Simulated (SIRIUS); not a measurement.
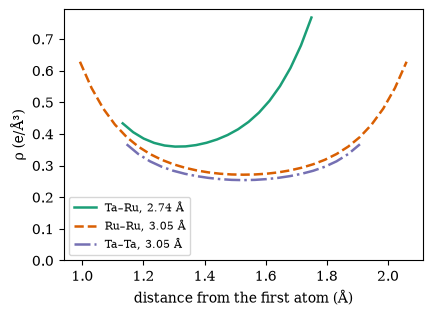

TaRu. Electron density along straight lines between neighbouring atoms. The curves leave out the atomic cores.

Space group P4/mmm.

The calculation used SIRIUS Kohn-Sham DFT of a periodic cell, PBE, all-electron FP-LAPW in SIRIUS.

Input file:

```
{
  "control": {
    "processing_unit": "cpu",
    "std_evp_solver_name": "lapack",
    "gen_evp_solver_name": "lapack",
    "verbosity": 2,
    "print_forces": true,
    "ortho_rf": true,
    "use_second_variation": true,
    "rmt_max": 3.0,
    "num_bands_to_print": 24,
    "save_wf": true
  },
  "parameters": {
    "electronic_structure_method": "full_potential_lapwlo",
    "xc_functionals": ["XC_GGA_X_PBE", "XC_GGA_C_PBE"],
    "core_relativity": "dirac",
    "valence_relativity": "iora",
    "num_fv_states": 33,
    "smearing": "fermi_dirac",
    "smearing_width": 0.0018374661,
    "pw_cutoff": 20,
    "gk_cutoff": 3.61,
    "lmax_apw": 11,
    "lmax_rho": 8,
    "lmax_pot": 8,
    "num_mag_dims": 0,
    "auto_rmt": 0,
    "ngridk": [9, 9, 8],
    "shiftk": [0, 0, 0],
    "num_dft_iter": 80,
    "energy_tol": 1e-07,
    "density_tol": 1e-05,
    "use_symmetry": true
  },
  "settings": {"tol_ne": 1e-10},
  "iterative_solver": {"type": "exact"},
  "mixer": {"type": "anderson", "beta": 0.5, "max_history": 8},
  "unit_cell": {
    "lattice_vectors": [[5.7693338585, 0.0, 0.0], [0.0, 5.7693338585, 0.0], [0.0, 0.0, 6.4042818364]],
    "atom_types": ["Ru", "Ta"],
    "atom_files": {"Ru": "Ru.json", "Ta": "Ta.json"},
    "atoms": {"Ru": [[0.0, 0.0, 0.0]], "Ta": [[0.5, 0.5, 0.5]]}
  }
}
```

Command:

```sh
OMP_NUM_THREADS=1 sirius.scf --input=sirius_start.json --output=start.json
OMP_NUM_THREADS=1 sirius.scf --input=sirius.json --output=output.json --task=1
```

Below, planes, directions and counts refer to the conventional cell (a = 3.05 Å, b = 3.05 Å, c = 3.39 Å, α = 90.00°, β = 90.00°, γ = 90.00°).

> Compare the contacts.

Ta–Ru (2.74 Å): the density is about 0.36 e/Å³ at the midpoint.
Ru–Ru (3.05 Å): the density is about 0.27 e/Å³ at the midpoint.
Ta–Ta (3.05 Å): ρ is about 0.25 e/Å³ halfway.

A run of the PBE single point behind this (2 atoms in its input) took 2 min on one thread of Arm Neoverse V2. The host was shared, so the time is rough.
